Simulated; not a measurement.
Single-point calculation, with input and output: Na$_{2}$PdC$_{2}$

Na$_{2}$PdC$_{2}$ (P-3m1, 5 atoms in the cell), computed with DFT, r2SCAN, plane waves, PAW, no spin polarisation.

The structure derives from a Materials Project entry. The geometry comes from this level: r2SCAN. It belongs to a series of runs on one base structure; here: own cell. Figures and captions count atoms from 1; the log counts them from 0 in places.

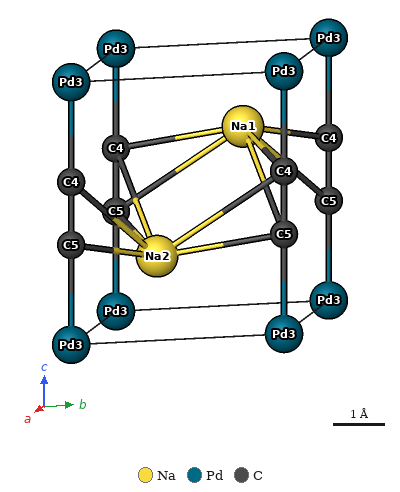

The structure as given in the input (ball-and-stick view of the cell of the calculation, seen slightly off an axis; atoms are numbered from 1 in the order of the input). An atom can appear more than once, as a periodic image.

Key numbers:

- outcome: converged
- space group (tolerance 0.01 Å): P-3m1 (164)
- electrons treated: 44
- free energy: −10466.4673 eV
- Fermi energy: 4.769 eV
- gap on the k-point mesh: 1.02 eV
- pressure: 0.00 GPa
- largest force (length of the vector): 0.002 eV/Å
- hardware: 2 threads of Arm Neoverse V1, 24 GiB of memory available, shared host
- wall time: 4.9 s (CPU time 9.6 s)
- peak memory: 0.59 GiB

Input file:
```yaml
crystal:
  lattice:
    - [4.4367360267, 0.0, 0.0]
    - [-2.2183680133, 3.842326109, 0.0]
    - [0.0, 0.0, 5.2525982614]
  atoms:
    - { symbol: Na, position: [0.3333333333, 0.6666666667, 0.718895104] }
    - { symbol: Na, position: [0.6666666667, 0.3333333333, 0.281104896] }
    - { symbol: Pd, position: [0.0, 0.0, 0.0] }
    - { symbol: C, position: [0.0, 0.0, 0.6198195878] }
    - { symbol: C, position: [0.0, 0.0, 0.3801804122] }
kpoints:
  mp_grid: { grid: [6, 6, 4] }
hamiltonian:
  xc: r2scan
scf:
  occupations: { method: fixed }
  n_extra_bands: 5
output:
  forces: true
  stress: true
  eigenvalues: true
```

Launch command:
```bash
dft run input.yaml --threads 2 --pin off --max-ram 3686MiB --backend cpu --events-out ev --progress --plain --runs-dir out
```

Output:
```
scf.n_extra_bands = 5 over 22 filled bands (N_el = 44.0): the run solves 27 bands
Engine: dft, aarch64-unknown-linux-gnu
Pseudopotentials: kind: paw
Pseudopotential: Na, paw, valence charge 9, recommended cutoff 500 eV (meta_gga), Na.paw
Pseudopotential: Pd, paw, valence charge 18, recommended cutoff 500 eV (meta_gga), Pd.paw
Pseudopotential: C, paw, valence charge 4, recommended cutoff 500 eV (meta_gga), C.paw
Functional definition: r2SCAN
  parameter k0 = 0.174
  parameter k1 = 0.065
  parameter a1 = 4.9479
  exchange = r2scan_x(k0 = k0, k1 = k1, a1 = a1)
  correlation = r2scan_c
Crystal: 5 atoms, lattice volume = 89.543 Å³
Basis set: ecut = 500 eV, 2257 PW (Γ), exchange–correlation on 144×144×160 points (64 copies of the dense FFT grid, shifted against one another)
Bands: 27, of which v1, the nominal top of the filled ones, is band 22 counted from 1 (21 counted from 0)
Symmetry: 12 space group operations
Space group: P-3m1 (ITA 164), of the structure as read, at distance tolerance 4.5e-5 Å
k-points: 24 of 144
Non-local potential: Na, projectors of the file, l = 0: 3, l = 1: 2, l = 2: 1
Non-local potential: Pd, projectors of the file, l = 0: 2, l = 1: 2, l = 2: 2, l = 3: 1
Non-local potential: C, projectors of the file, l = 0: 2, l = 1: 2, l = 2: 1
PAW form: soft (Blöchl's): semilocal exchange-correlation on the pseudo side does not see the compensation charge
PAW frozen core: Na, regenerated for the run's functional (the file was generated under x = pbe(κ = 0.804, μ = 0.2195149727645171), c = pbe(β = 0.06672455060314922))
PAW frozen core: Pd, regenerated for the run's functional (the file was generated under x = pbe(κ = 0.804, μ = 0.2195149727645171), c = pbe(β = 0.06672455060314922))
PAW frozen core: C, regenerated for the run's functional (the file was generated under x = pbe(κ = 0.804, μ = 0.2195149727645171), c = pbe(β = 0.06672455060314922))
PAW one-centre angular grid: Na, 302 points (default); XC on 339 of its mesh's 2595 points in the sphere
PAW one-centre angular grid: Pd, 590 points (default); XC on 160 Gauss nodes
PAW one-centre angular grid: C, 302 points (default); XC on 239 of its mesh's 2573 points in the sphere
Initial density: superposition of atomic densities (neutral atoms: chi_scale 0, normalization atom), corrected by the library's trained network
Initial wavefunctions: pseudopotential atomic-orbital guess
Functional: x = r2scan, c = r2scan; τ floored in thin density (d = 2e-4 eV/Å³)
SCF iter   1: F=—  HF=-10466.462217 eV  |F-HF|=—  |Δ(HF+E_count)|=         —  Δρ=1.16e-2  dr2=1.12e-1  dr2_τ=3.19e-1  ethr=1.77e-3  ⟨swp⟩=4.7  Hψ=2325  notcnv=0  defer=58
preconditioner: auto → Resta (q_TF=auto, 2.424 Å⁻¹)  ε∞=4.8  [insulator: Δε(μ)=1.120 eV  Ē_g=9.045 eV  n_scr=22 (ndim 8)  ℏωp=17.5 eV  f_vac=0.134  ε∞_Penn≈4.8]
SCF iter   2: F=—  HF=-10466.470370 eV  |F-HF|=—  |Δ(HF+E_count)|=   8.15e-3  Δρ=5.37e-3  dr2=1.20e-2  dr2_τ=3.85e-3  ethr=2.55e-4  ⟨swp⟩=2.0  Hψ=1102  notcnv=0  defer=68
SCF iter   3: F=—  HF=-10466.467823 eV  |F-HF|=—  |Δ(HF+E_count)|=   2.55e-3  Δρ=2.32e-3  dr2=3.26e-3  dr2_τ=3.21e-4  ethr=2.72e-5  ⟨swp⟩=2.0  Hψ=1130  notcnv=0  defer=70
SCF iter   4: F=—  HF=-10466.467272 eV  |F-HF|=—  |Δ(HF+E_count)|=   5.51e-4  Δρ=8.63e-4  dr2=4.77e-4  dr2_τ=2.24e-5  ethr=7.41e-6  ⟨swp⟩=2.0  Hψ=826  notcnv=0  defer=70
SCF iter   5: F=—  HF=-10466.467269 eV  |F-HF|=—  |Δ(HF+E_count)|=   2.75e-6  Δρ=1.67e-4  dr2=4.19e-5  dr2_τ=1.47e-6  ethr=1.08e-6  ⟨swp⟩=3.0  Hψ=1157  notcnv=0  defer=60
SCF iter   6: F=—  HF=-10466.467269 eV  |F-HF|=—  |Δ(HF+E_count)|=   3.77e-7  Δρ=3.88e-5  dr2=3.68e-6  dr2_τ=1.41e-7  ethr=9.52e-8  ⟨swp⟩=2.8  Hψ=992  notcnv=0  defer=24
SCF iter   7: F=—  HF=-10466.467270 eV  |F-HF|=—  |Δ(HF+E_count)|=   4.24e-7  Δρ=9.92e-6  dr2=1.63e-7  dr2_τ=6.80e-9  ethr=8.36e-9  ⟨swp⟩=2.2  Hψ=948  notcnv=0  defer=24
SCF iter   8: F=-10466.467270 eV  HF=-10466.467270 eV  |F-HF|=1.21e-9  |Δ(HF+E_count)|=   4.30e-8  Δρ=2.99e-6  dr2=1.20e-8  dr2_τ=7.61e-10  ethr=2.27e-10  ⟨swp⟩=9.8  Hψ=2888  notcnv=0
SCF 1 converged in 8 iterations: F = -10466.467270 eV  dr2 = 1.20e-8
  greatest PAW one-centre occupation: 1.003 electrons in one spin orbital (limit 2), on the Pd atom at site 2 (counted from 0), in its partial waves of l = 0
SCF converged after 8 iterations
Free energy (F): -10466.467270 eV
Harris-Foulkes:  -10466.467270 eV  (|F-HF|=1.21e-9)
Internal energy: -10466.467270 eV  (E = F + TS)
E sigma→0 (E₀):  -10466.467270 eV
Fermi energy:    4.768537 eV
--- Per-component energies (eV) ---
  E_band       = -837.397762
  E_kinetic    = 933.199728
  E_local      = -5949.519079  (includes V_loc(G=0)·N_el)
  E_nonlocal   = 503.326338
  E_hartree    = 2290.173119
  E_xc         = -327.138420
  E_vxc        = -473.259518  (∫ρ·V_xc dr)
  E_paw        = -4508.761622  (= ΣΔE_a)
  E_vpaw       = -466.622958  (= ΣTr[D̂ρ^β])
  E_aug_tail   = 0.000106  (compensation charges beyond the density's cutoff)
  E_vtau       = 35.129032  (kinetic-family band-sum trace: ∫τ·v_τ [+ j·A + Jᵃ·Aᵃ] dr)
  E_ewald      = -3407.193272
  E_core_change = -0.554169  (= ΣΔE_core)
  E_smearing   = -0.000000  (= −TS)
  E_closure    = 0.000000  (closes the sum)
  Σ components = -10466.467270   (vs F -10466.467270, Δ=0.00e0)
--- Forces (eV/Å), atoms counted from 1 ---
  atom   1  Na    -0.00000000     0.00000000    -0.00043690
  atom   2  Na     0.00000000    -0.00000000     0.00043690
  atom   3  Pd    -0.00000000     0.00000000     0.00000000
  atom   4  C      0.00000000     0.00000000    -0.00225940
  atom   5  C     -0.00000000    -0.00000000     0.00225940
  max |Σ_I F_I| component: 6.51e-19 eV/Å
--- Stress (GPa, compression-positive) ---
       -0.012190       0.000000      -0.000000
       -0.000000      -0.012190       0.000000
       -0.000000       0.000000       0.011693
  P = ⅓ Tr σ = -0.0042 GPa (-0.042 kbar)
--- Band table (eV; the first three rows and the last of 24) ---
  k-point 0: bands = ["-80.6564", "-48.7105", "-48.7076", "-45.8779", "-45.4201", "-45.4201", "-19.1760", "-19.1416", "-19.1237", "-19.1237", "-19.1095", "-19.1095", "-9.5321", "-0.7165", "-0.6086", "2.2784", "2.2784", "2.7320", "2.8050", "2.8050", "3.4907", "3.4907", "9.5445", "11.2583", "11.2583", "11.3557", "12.3218"]
  k-point 1: bands = ["-80.6564", "-48.7104", "-48.7078", "-45.8779", "-45.4201", "-45.4201", "-19.1723", "-19.1457", "-19.1223", "-19.1223", "-19.1108", "-19.1108", "-9.4663", "-2.2440", "1.2289", "1.5977", "1.5977", "2.7741", "3.4872", "3.4872", "3.8985", "3.8985", "9.1264", "9.8955", "9.8955", "10.6840", "13.4130"]
  k-point 2: bands = ["-80.6564", "-48.7102", "-48.7079", "-45.8779", "-45.4201", "-45.4201", "-19.1667", "-19.1517", "-19.1204", "-19.1204", "-19.1127", "-19.1127", "-9.3970", "-2.8612", "1.2896", "1.2896", "2.2393", "2.7895", "3.4926", "3.4926", "4.7685", "4.7685", "8.7493", "8.7493", "8.9028", "9.9438", "13.7673"]
  k-point 23: bands = ["-80.6564", "-48.7090", "-48.7090", "-45.8781", "-45.4205", "-45.4205", "-19.1632", "-19.1632", "-19.1325", "-19.1151", "-19.1151", "-19.1142", "-9.3014", "-2.7009", "0.8776", "0.8776", "2.5783", "3.5383", "3.5383", "4.3551", "4.5615", "4.5615", "6.6981", "6.6981", "11.5036", "11.5036", "11.9875"]
```

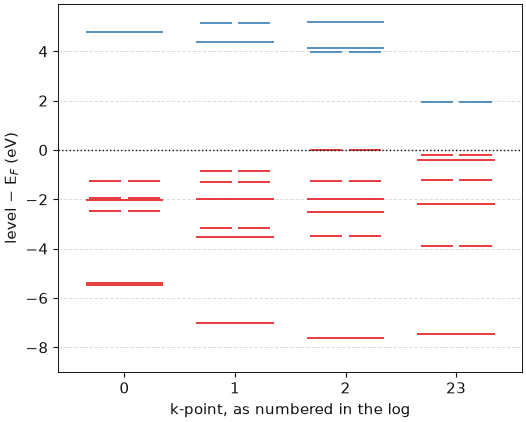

Kohn–Sham levels near the Fermi level (dotted) at the few k-points that the log prints; levels within 0.02 eV of each other stand side by side. Among these points the highest filled and lowest empty levels are 1.93 eV apart; the gap on the full mesh, 1.02 eV, has an edge at a point that isn't printed.
